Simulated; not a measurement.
# CH₇AlClN: single-point calculation

CH₇AlClN, computed with RKS PBE0-D4/def2-TZVPP.

The geometry is the product side of a reaction. The reaction was set up to form Al1–H6 and N2–H5 and to break Al1–N2 and H5–H6 (atoms counted from 1 in the order of the input); sticks are drawn by distance alone. The geometry comes from this level: PBE0-D4/def2-TZVP.

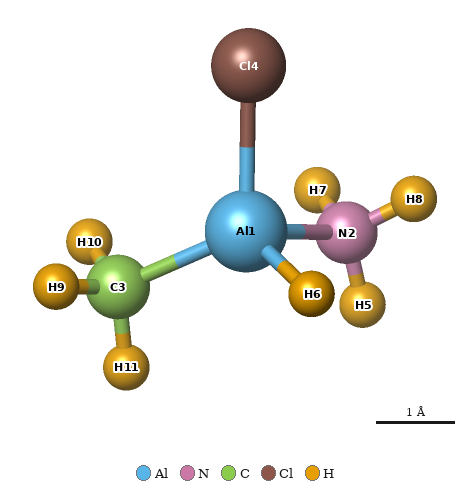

Fig. 1: The structure (ball-and-stick view, seen at a tilt; atoms are numbered from 1 in the order of the input). Sticks mark near contacts. Bond lengths as drawn: Al–C 1.96 Å, Al–Cl 2.16 Å, Al–H 1.59 Å, Al–N 2.04 Å, C–H 1.09 to 1.10 Å and H–N 1.02 Å.

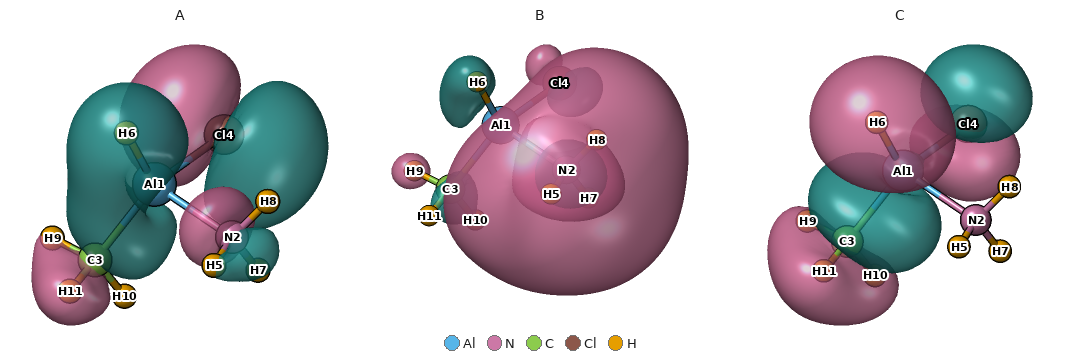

Fig. 2: Three frontier orbitals at ±0.06 Å⁻³ᐟ² (teal and pink are the two phases). A is the HOMO−1 (−8.16 eV). C is the HOMO (−7.30 eV). It lies mainly on C3 (30 %), H6 (20 %), Al1 (20 %) and Cl4 (20 %). B is the LUMO (−0.24 eV). Its weight (Hirshfeld) is mainly on H5 (25 %), H7 (20 %), N2 (20 %), H8 (15 %) and Al1 (15 %). The HOMO–LUMO gap is 7.06 eV between the orbital energies.

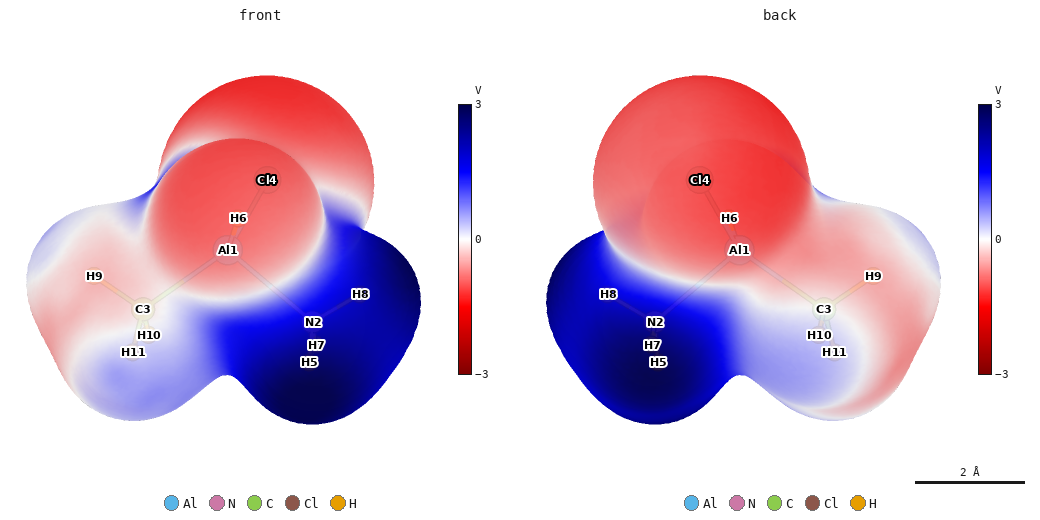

Fig. 3: The electrostatic potential painted on the density surface at 0.002 e/bohr³, seen face on and from behind; red is negative and blue positive.

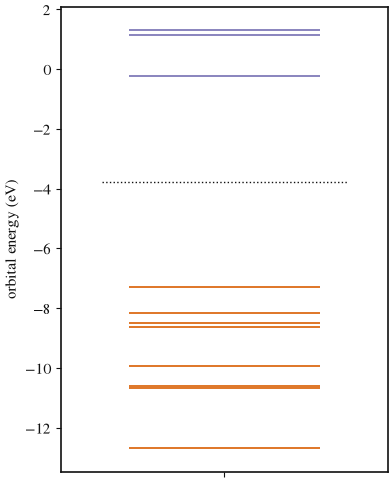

Fig. 4: Orbital energies near the frontier; the dotted line parts filled from empty levels, and levels within 0.02 eV of each other stand side by side. Highest filled −7.30 eV, lowest empty −0.24 eV, 7.06 eV apart.

The input that produced these results follows, with the program's output.

Input file
```yaml
crystal:
  periodic: [false, false, false]
  atoms:
    - {symbol: Al, position_ang: [-0.648960, 0.054650, 0.564721]}
    - {symbol: N, position_ang: [1.387967, 0.087633, 0.742278]}
    - {symbol: C, position_ang: [-0.946362, -0.336624, -1.330474]}
    - {symbol: Cl, position_ang: [-0.948605, 2.112154, 1.141416]}
    - {symbol: H, position_ang: [1.829726, -0.805555, 0.548468]}
    - {symbol: H, position_ang: [-1.022992, -1.003281, 1.697505]}
    - {symbol: H, position_ang: [1.782695, 0.782368, 0.115206]}
    - {symbol: H, position_ang: [1.630382, 0.361940, 1.689731]}
    - {symbol: H, position_ang: [-2.015796, -0.332927, -1.563688]}
    - {symbol: H, position_ang: [-0.480475, 0.403842, -1.989026]}
    - {symbol: H, position_ang: [-0.567478, -1.324302, -1.616037]}
basis:
  gaussian: {orbitals: def2-TZVPP}
hamiltonian: {xc: pbe0, dispersion: d4}
output: {orbitals: {seedname: orbitals}}
```

Launched with:
```bash
dft run in.yaml --threads 4 --pin off --events-out ev --progress --plain --max-ram 9574MiB
```

What the program printed
```
Functional definition: PBE0
  name "PBE0"
  cite "Adamo & Barone, J. Chem. Phys. 110, 6158 (1999) doi:10.1063/1.478522"
  cite "Perdew, Burke & Ernzerhof, Phys. Rev. Lett. 77, 3865 (1996) doi:10.1103/PhysRevLett.77.3865"
  parent pbe
  parameter a = 0.25
  parameter kappa = 0.804
  parameter beta = 0.06672455060314922
  exchange = (1 - a)*pbe_x(kappa = kappa, mu = beta*pi^2/3) + a*exact_x
  correlation = pbe_c(beta = beta)
1373 factors; their error is unknown
mean field evaluation 1: about -21745.3099 eV, gradient 7.0e1 eV
mean field evaluation 2: about -21740.6341 eV, gradient 7.9e1 eV
mean field evaluation 4: about -21755.2915 eV, gradient 3.1e0 eV
mean field evaluation 8: about -21755.3133 eV, gradient 3.6e-2 eV
mean field -21755.35272894 eV, -799.4944664809 hartree, gradient 8.8e-5 eV, S^2 0.000000; 0 other end points of the search recorded, 0 dependent functions left out
reference -21755.35276401 eV, -799.4944677697 hartree; 25, 25 occupied and 219, 219 virtual orbitals, 1373 factors
Total energy: -21755.53241392 eV, -799.5010697819 hartree
```

Summary

| quantity | value |
| --- | --- |
| outcome | converged |
| total energy | −21755.5324 eV |
| mean-field energy | −21755.3528 eV |
| dispersion energy | −0.1796 eV |
| SCF solution under orbital rotations | stable |
| HOMO | −7.30 eV |
| LUMO | −0.24 eV |
| hardware | 4 threads of Arm Neoverse V1, 23 GiB of memory available, shared host |
| wall time | 3.4 s (CPU time 11 s) |
| peak memory | 0.58 GiB |
